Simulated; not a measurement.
B6CN6O: single-point calculation (part 1 of 2)

B6CN6O (slab, 14 atoms in the cell), computed with DFT PBE+D3(BJ), scalar-relativistic, plane waves, PAW, PAW set soft_1, no spin polarisation.

The structure derives from a Materials Project entry. Figures and captions count atoms from 1; the log counts them from 0 in places.

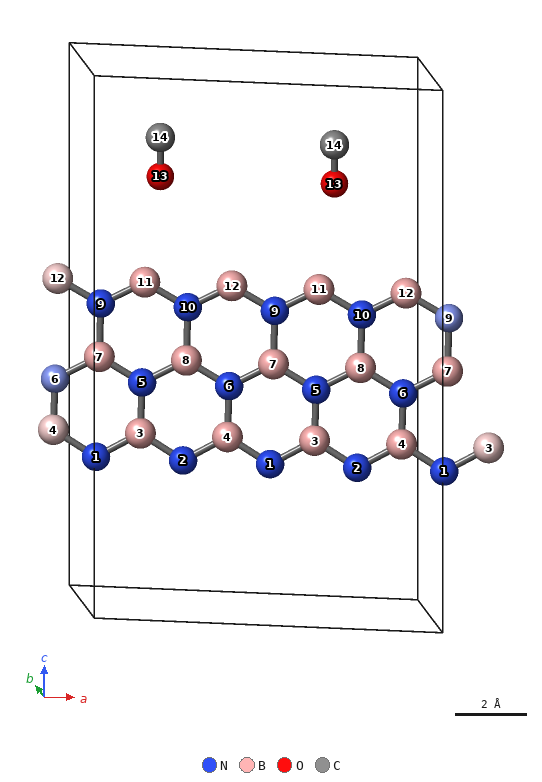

*The input geometry (ball-and-stick view of the 2 × 1 repeat of the cell, with the vacuum cut short, seen slightly off an axis; neighbours outside the cell are drawn fainter; atoms are numbered from 1 in the order of the input). An atom can appear more than once, as a periodic image.*

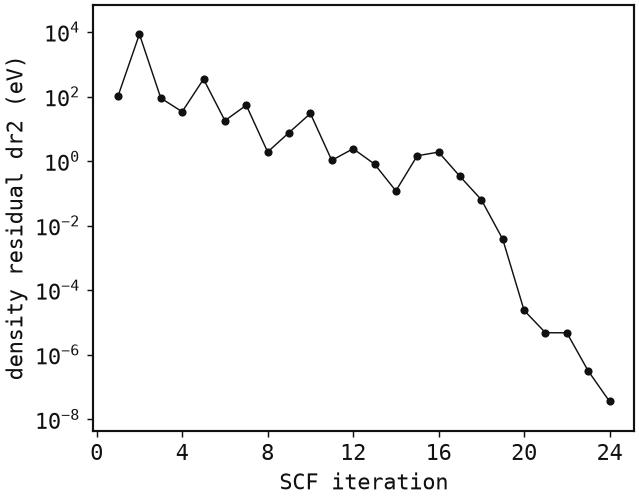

*Convergence of the self-consistent field: density residual dr2 against the SCF iteration.*

The residual falls unevenly and jumps up by a factor of two or more 7 times on the way down.

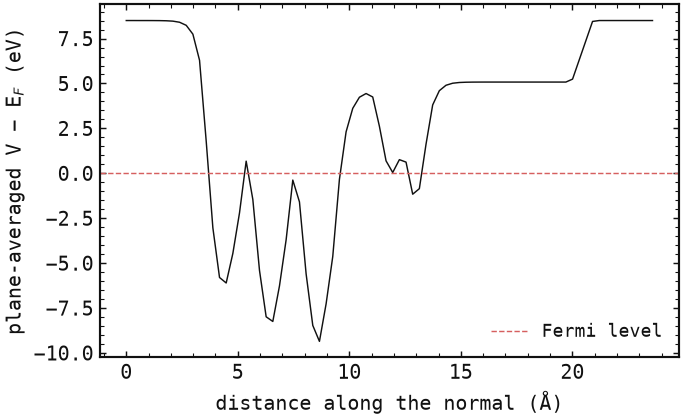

*Plane average of the electrostatic potential energy of an electron across the cell, from the Fermi level.*

The vacuum level lies 5.08 eV above the Fermi level on the upper side and 8.50 eV on the lower.

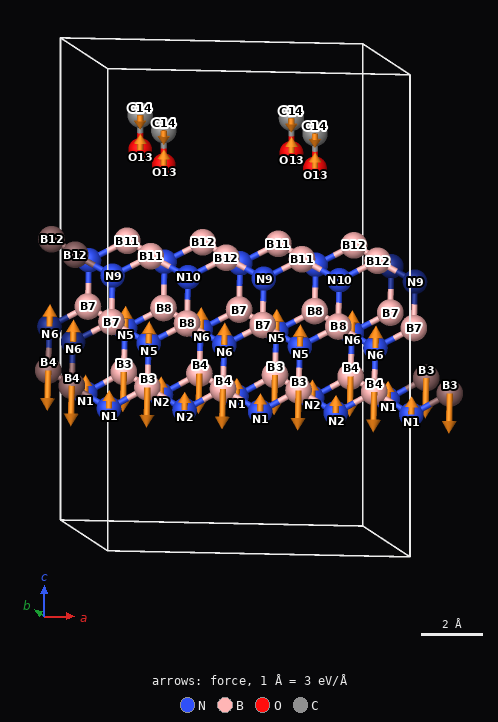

*Forces on the atoms as orange arrows (ball-and-stick view of the 2 × 2 repeat of the cell, with the vacuum cut short, seen slightly off an axis; neighbours outside the cell are drawn fainter; atoms are numbered from 1 in the order of the input); the smallest are left out.*

The largest act on B4 (4.00 eV/Å); B3 (3.99 eV/Å); N6 (2.22 eV/Å); N5 (2.20 eV/Å), among others. The geometry is not a stationary point of this energy.

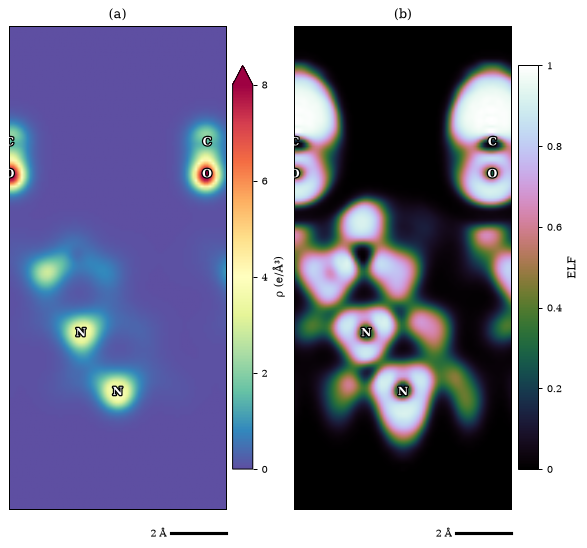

*(a) valence electron density; (b) ELF on the (110) plane of the calculation cell, a cut from vacuum to vacuum.*

Atoms in the plane: N, O and C. C–O (1.15 Å): ρ is about 4 e/Å³ halfway; the ELF peaks at about 0.85 between the atoms (inside overlapping PAW spheres, so only a guide) (a multiple bond by its length, whose ELF region spreads away from the axis). The density dies away to nearly zero in the vacuum. In a PAW calculation such maps are meaningful between the atoms, not at the nuclei.

These pictures come from the run below.

**Input**
```yaml
crystal:
  lattice:
    - [5.0107822389, 0.0, 0.0]
    - [-1.2526955597, 3.3759068817, 0.0]
    - [0.0, 0.0, 23.8909408803]
  atoms:
    - { symbol: "N", position: [0.0225224603, 0.0900898411, 0.1674274789] }
    - { symbol: "N", position: [0.5225224603, 0.0900898411, 0.1674274789] }
    - { symbol: B, position: [0.2842051402, 0.136820561, 0.1969715089] }
    - { symbol: B, position: [0.7842051402, 0.136820561, 0.1969715089] }
    - { symbol: "N", position: [0.3069455752, 0.2277823008, 0.2561370403] }
    - { symbol: "N", position: [0.8069455752, 0.2277823008, 0.2561370403] }
    - { symbol: B, position: [0.0673540691, 0.2694189871, 0.2840931588] }
    - { symbol: B, position: [0.5673540691, 0.2694189871, 0.2840931588] }
    - { symbol: "N", position: [0.0866484485, 0.3466275056, 0.346690551] }
    - { symbol: "N", position: [0.5866484485, 0.3466275056, 0.346690551] }
    - { symbol: B, position: [0.343710805, 0.3748772049, 0.3742397976] }
    - { symbol: B, position: [0.843710805, 0.3748772049, 0.3742397976] }
    - { symbol: O, position: [0.468710805, 0.6248772049, 0.4956247198] }
    - { symbol: C, position: [0.468710805, 0.6248772049, 0.54376012] }
basis:
  ecutwfc: 420
kpoints:
  mp_grid: { grid: [6, 8, 1] }
hamiltonian:
  xc: pbe
  pseudopotentials: { kind: paw, paw: { folder: soft_1 } }
  dispersion: d3bj
scf:
  occupations: { method: gaussian, width: 0.05 }
output:
  forces: true
  eigenvalues: true
  write_density: true
  write_potential: true
  elf: true
  volumetric_format: npy
efield:
  axis: 3
  dipole_correction: true
  ramp_width: 0.04
```

Launched with:
```bash
dft run input.yaml --threads 1 --pin off --max-ram 3072MiB --backend cpu --events-out ev --progress --plain --runs-dir out
```

**The program's output**
```
Engine: dft, aarch64-unknown-linux-gnu
Pseudopotentials: kind: paw
Pseudopotential: N, paw, valence charge 5, recommended cutoff 420 eV (normal), [file]
Pseudopotential: B, paw, valence charge 3, recommended cutoff 420 eV (normal), [file]
Pseudopotential: O, paw, valence charge 6, recommended cutoff 420 eV (normal), [file]
Pseudopotential: C, paw, valence charge 4, recommended cutoff 420 eV (normal), [file]
Functional definition: PBE
  parameter kappa = 0.804
  parameter beta = 0.06672455060314922
  exchange = pbe_x(kappa = kappa, mu = beta*pi^2/3)
  correlation = pbe_c(beta = beta)
Crystal: 14 atoms, lattice volume = 404.138 Å³
Basis set: ecut = 420 eV, 7855 PW (Γ), exchange–correlation on 72×50×320 points (8 copies of the dense FFT grid, shifted against one another)
Bands: 43, of which v1, the nominal top of the filled ones, is band 29 counted from 1 (28 counted from 0)
Symmetry: 1 space group operations
Space group: P1 (ITA 1), of the structure as read, at distance tolerance 7.4e-5 Å
k-points: 26 of 48 (time reversal used)
Non-local potential: N, projectors of the file, l = 0: 2, l = 1: 2, l = 2: 1
Non-local potential: B, projectors of the file, l = 0: 2, l = 1: 2, l = 2: 1
Non-local potential: O, projectors of the file, l = 0: 2, l = 1: 2, l = 2: 1
Non-local potential: C, projectors of the file, l = 0: 2, l = 1: 2, l = 2: 1
PAW form: soft (Blöchl's): semilocal exchange-correlation on the pseudo side does not see the compensation charge
PAW one-centre angular grid: N, 110 points (default); XC on 64 Gauss nodes
PAW one-centre angular grid: B, 110 points (default); XC on 64 Gauss nodes
PAW one-centre angular grid: O, 110 points (default); XC on 64 Gauss nodes
PAW one-centre angular grid: C, 110 points (default); XC on 64 Gauss nodes
Initial wavefunctions: pseudopotential atomic-orbital guess
Functional: x = pbe(κ = 0.804, μ = 0.2195149727645171), c = pbe(β = 0.06672455060314922)
```

A run of the PBE+D3(BJ) single point behind this (14 atoms in its input) took 2 min of wall time on one thread of Intel Xeon Platinum 8259CL (Skylake/Cascade Lake), with a peak memory of 0.74 GiB. The host was shared, and the program was a development build.
